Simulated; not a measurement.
System: Ba, space group Fm-3m (No. 225).

Starting cell:
```yaml
crystal:
  lattice:
    - [0.00000, 3.23267, 3.23267]
    - [3.23267, 0.00000, 3.23267]
    - [3.23267, 3.23267, 0.00000]
  atoms:
    - { symbol: Ba, position: [0.00000, 0.00000, 0.00000] }
```

How it was computed, with an electronic-structure code: all-electron LAPW DFT, no spin polarisation; energies at scaled volumes of the given cell, shape and fractions fixed, counted from the fit's minimum, third-order Birch-Murnaghan fit. Level: PBE.

| setting | value |
| --- | --- |
| k mesh | 7×7×7 |
| occupations | Fermi–Dirac |
| smearing width | 0.05 eV |
| potentials | all electron LAPW, scalar relativistic |
| program settings | basis error eV/atom 0.0005 |

Describe the result: the energy and pressure against volume. The volume takes the values 63.51, 64.86, 66.21, 67.56, 68.91, 70.27, 71.62 Å³/atom.

A third-order Birch–Murnaghan fit gives V0 = 64.82 Å³/atom, B0 = 8.8 GPa. The energy is 0.75 meV/atom at volume 63.51 Å³/atom and 17.13 meV/atom at 71.62 Å³/atom; the lowest computed point is at volume 64.86 Å³/atom (0.00 meV/atom). The pressure falls from 0.18 GPa at volume 63.51 Å³/atom to −0.76 GPa at 71.62 Å³/atom, and changes sign near 64.9 Å³/atom.

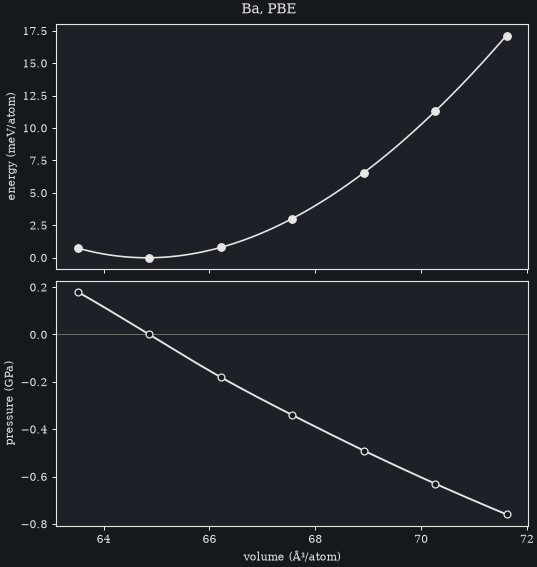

The PBE equation of state behind this needed 14 s of wall time on one thread of Arm Neoverse V1. The host was shared, and the program was a development build.
